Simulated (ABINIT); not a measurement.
# ZrB (Fm-3m) in ABINIT: single point with LDA

Aim: the single point of ZrB with LDA.

Program: ABINIT 10.8.3 (patched build). These are calculated values, not measurements. Logs are shortened: lines on timing, memory, paths and dates and some standing lists are left out, and cuts for length are marked. The log counts tension as positive stress, the text compression.

### Step 1. The structure

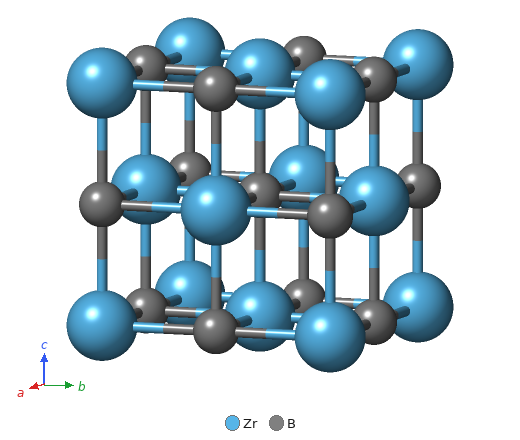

The structure, seen slightly off an axis (zirconium blue, boron grey).

### Step 2. Single point, LDA

run.abi reads:

```
pp_dirpath "./"
pseudos "Zr.upf, B.upf"

acell 6.2135074315 6.2135074315 6.2135074315
rprim
     0.0000000000     0.7071067812     0.7071067812
     0.7071067812     0.0000000000     0.7071067812
     0.7071067812     0.7071067812     0.0000000000
ntypat 2
znucl 40 5
natom 2
typat 1 2
xred
     0.0000000000     0.0000000000     0.0000000000
     0.5000000000     0.5000000000     0.5000000000

ecut 761.918815 eV

kptopt 1
ngkpt 8 8 8
nshiftk 1
shiftk 0.0 0.0 0.0

ixc 7

nband 12
occopt 3
tsmear 0.05 eV

nstep 100
tolvrs 1.0e-10

iomode 3
prtwf 0
prtden 0
prteig 0
prtebands 0
enunit 2
```

Potentials or basis: PseudoDojo NC SR LDA v0.4.1 standard.

Launch:

```console
$ abinit run.abi > log 2>&1
```

run.abo:

```text
.Version 10.8.3 of ABINIT
 Symmetries : space group Fm -3 m (#225); Bravais cF (face-center cubic)
================================================================================
 Values of the parameters that define the memory need of the present run
     intxc =       0    ionmov =       0      iscf =       7    lmnmax =       6
     lnmax =       6     mgfft =      30  mpssoang =       3    mqgrid =    3001
     natom =       2  nloc_mem =       1    nspden =       1   nspinor =       1
    nsppol =       1      nsym =      48    n1xccc =    2501    ntypat =       2
    occopt =       3   xclevel =       1
       mpw =        1217          nfft =       27000          nkpt =          29
================================================================================
================================================================================

--------------------------------------------------------------------------------
------------- Echo of variables that govern the present computation ------------
--------------------------------------------------------------------------------
 -outvars: echo values of preprocessed input variables --------
            acell      6.2135074315E+00  6.2135074315E+00  6.2135074315E+00 Bohr
              amu      9.12240000E+01  1.08110000E+01
             ecut      2.80000000E+01 Hartree
           enunit           2
              ixc           7
         kptrlatt        8    0    0      0    8    0      0    0    8
          kptrlen      4.97080595E+01
            natom           2
            nband          12
            ngfft          30      30      30
             nkpt          29
            nstep         100
             nsym          48
           ntypat           2
           occopt           3
           prtden           0
        prtebands           0
           prteig           0
            prtwf           0
            rprim      0.0000000000E+00  7.0710678120E-01  7.0710678120E-01
                       7.0710678120E-01  0.0000000000E+00  7.0710678120E-01
                       7.0710678120E-01  7.0710678120E-01  0.0000000000E+00
          spgroup         225
           tolvrs      1.00000000E-10
           tsmear      1.83746611E-03 Hartree
            typat      1  2
           xangst      0.0000000000E+00  0.0000000000E+00  0.0000000000E+00
                       2.3249999985E+00  2.3249999985E+00  2.3249999985E+00
            xcart      0.0000000000E+00  0.0000000000E+00  0.0000000000E+00
                       4.3936132399E+00  4.3936132399E+00  4.3936132399E+00
             xred      0.0000000000E+00  0.0000000000E+00  0.0000000000E+00
                       5.0000000000E-01  5.0000000000E-01  5.0000000000E-01
            znucl       40.00000    5.00000

================================================================================

 chkinp: Checking input parameters for consistency.

[... 98 lines left out ...]
 ----iterations are completed or convergence reached----

 Mean square residual over all n,k,spin=   34.375E-08; max=  81.023E-06
 reduced coordinates (array xred) for    2 atoms
       0.000000000000      0.000000000000      0.000000000000
       0.500000000000      0.500000000000      0.500000000000
 rms dE/dt=  0.0000E+00; max dE/dt=  0.0000E+00; dE/dt below (all hartree)
    1       0.000000000000      0.000000000000      0.000000000000
    2       0.000000000000      0.000000000000      0.000000000000

 cartesian coordinates (angstrom) at end:
    1      0.00000000000000     0.00000000000000     0.00000000000000
    2      2.32499999847314     2.32499999847314     2.32499999847314

 cartesian forces (hartree/bohr) at end:
    1     -0.00000000000000    -0.00000000000000    -0.00000000000000
    2     -0.00000000000000    -0.00000000000000    -0.00000000000000
 frms,max,avg= 0.0000000E+00 0.0000000E+00   0.000E+00  0.000E+00  0.000E+00 h/b

 cartesian forces (eV/Angstrom) at end:
    1     -0.00000000000000    -0.00000000000000    -0.00000000000000
    2     -0.00000000000000    -0.00000000000000    -0.00000000000000
 frms,max,avg= 0.0000000E+00 0.0000000E+00   0.000E+00  0.000E+00  0.000E+00 e/A
 length scales=  6.213507431500  6.213507431500  6.213507431500 bohr
              =  3.288046530296  3.288046530296  3.288046530296 angstroms
 Fermi (or HOMO) energy (hartree) =   0.39979   Average Vxc (hartree)=  -0.46522
 Eigenvalues (hartree) for nkpt=  29  k points:
 kpt#   1, nband= 12, wtk=  0.00195, kpt=  0.0000  0.0000  0.0000 (reduced coord)
  -1.31580   -0.49963   -0.49963   -0.49963    0.09641    0.46817    0.46817    0.46817
   0.53508    0.53509    0.54003    0.54003
      occupation numbers for kpt#   1
   2.00000    2.00000    2.00000    2.00000    2.00000    0.00000    0.00000    0.00000
   0.00000    0.00000    0.00000    0.00000
 prteigrs : prtvol=0 or 1, do not print more k-points.

 Fermi (or HOMO) energy (eV) =  10.87887   Average Vxc (eV)= -12.65932
 Eigenvalues (   eV  ) for nkpt=  29  k points:
 kpt#   1, nband= 12, wtk=  0.00195, kpt=  0.0000  0.0000  0.0000 (reduced coord)
 -35.80475  -13.59563  -13.59563  -13.59563    2.62343   12.73968   12.73968   12.73968
  14.56037   14.56041   14.69503   14.69503
 prteigrs : prtvol=0 or 1, do not print more k-points.

--- !EnergyTerms
iteration_state     : {dtset: 1, }
comment             : Components of total free energy in Hartree
kinetic             :  1.66461299206547E+01
hartree             :  6.25404800300572E+00
xc                  : -1.13113600051733E+01
Ewald energy        : -4.43794561828008E+01
psp_core            :  1.95153079849751E+00
local_psp           : -2.81997490808026E+01
non_local_psp       :  5.37834468076538E+00
internal            : -5.36605118658534E+01
'-kT*entropy'       : -4.19383246791791E-04
total_energy        : -5.36609312491002E+01
total_energy_eV     : -1.46018832653830E+03
band_energy         : -3.55041582713383E+00
...

 Cartesian components of stress tensor (hartree/bohr^3)
  sigma(1 1)= -8.24981098E-04  sigma(3 2)=  0.00000000E+00
  sigma(2 2)= -8.24981098E-04  sigma(3 1)=  0.00000000E+00
  sigma(3 3)= -8.24981098E-04  sigma(2 1)=  0.00000000E+00

-Cartesian components of stress tensor (GPa)         [Pressure=  2.4272E+01 GPa]
- sigma(1 1)= -2.42717819E+01  sigma(3 2)=  0.00000000E+00
- sigma(2 2)= -2.42717819E+01  sigma(3 1)=  0.00000000E+00
- sigma(3 3)= -2.42717819E+01  sigma(2 1)=  0.00000000E+00

== END DATASET(S) ==============================================================
================================================================================

 -outvars: echo values of variables after computation  --------
            acell      6.2135074315E+00  6.2135074315E+00  6.2135074315E+00 Bohr
           etotal     -5.3660931249E+01
            fcart     -0.0000000000E+00 -0.0000000000E+00 -0.0000000000E+00
                      -0.0000000000E+00 -0.0000000000E+00 -0.0000000000E+00
            rprim      0.0000000000E+00  7.0710678120E-01  7.0710678120E-01
                       7.0710678120E-01  0.0000000000E+00  7.0710678120E-01
                       7.0710678120E-01  7.0710678120E-01  0.0000000000E+00
           strten     -8.2498109777E-04 -8.2498109777E-04 -8.2498109777E-04
                       0.0000000000E+00  0.0000000000E+00  0.0000000000E+00
           xangst      0.0000000000E+00  0.0000000000E+00  0.0000000000E+00
                       2.3249999985E+00  2.3249999985E+00  2.3249999985E+00
             xred      0.0000000000E+00  0.0000000000E+00  0.0000000000E+00
                       5.0000000000E-01  5.0000000000E-01  5.0000000000E-01
 Calculation completed.
```

Wall time 12 s (1 thread of Arm Neoverse V1, shared host); peak memory 0.06 GiB.

Results:

```
Free energy                                           : -1460.1883 eV
Band gap on the k mesh                                : none (metal or under the smearing width)
Valence electrons inside the program's atomic spheres : Zr 8.54; B 2.59
```

Caveat: the cutoff is too short for stress, so the log's stress isn't used.
